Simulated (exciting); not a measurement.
# The S K absorption edge of SnS from the Bethe–Salpeter equation

Herzenbergite (SnS) (space group Cmcm, No. 63); a = 4.148 Å, b = 11.480 Å and c = 4.177 Å. The absorbing S atom has five Sn at 2.63 to 2.96 Å as nearest neighbours. The all-electron program exciting solved the Bethe–Salpeter equation for the S K edge on LDA bands, with 34 empty bands on 3 × 3 × 3 k-points and a Lorentzian half width of 0.45 eV. The legend names which part of the interaction between the excited electron and the core hole is kept.

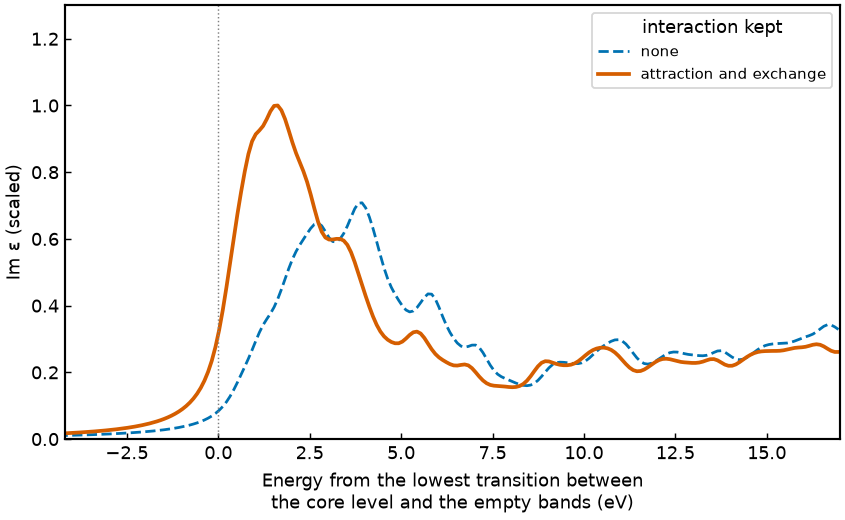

In the range drawn the curve without any interaction is highest at 3.9 eV, the one with the full interaction at 1.6 eV. Of the absorption drawn, the part below 3 eV rises from 22 to 41 %: the attraction between the electron and the hole moves weight down. The first bright line lies 0.2 eV above the plot's zero but 0.3 eV below the lowest transition that this mesh of k-points holds: the core hole attracts the electron, but whether it binds it this run doesn't tell. On 27 k-points such energies aren't converged. With 27 k-points the small features at higher energy aren't all real. Absolute edge energies aren't given, since Kohn–Sham levels miss them by far.

Unless a measurement is named, the values are calculated.

Measured cost of this study's runs, whether or not they are used above (exciting, LDA, LAPW, SnS, 4 atoms), on shared hosts:

| run | k-mesh | empty bands | hardware | runs | wall time |
| --- | --- | --- | --- | --- | --- |
| SCF | 4×4×3 | – | 2 MPI ranks of Arm Neoverse N1 | 2 | 58 s to 2 min each |
| core-level BSE | 3×3×3 | 34 | 2 MPI ranks of Arm Neoverse N1 | 1 | 28 min |
| independent-particle core spectrum, from stored matrix elements | 3×3×3 | 34 | 2 threads of Arm Neoverse N1 | 1 | 3 s |

Each time is that of one step. Some steps read the files of earlier runs, which need not all be listed here.
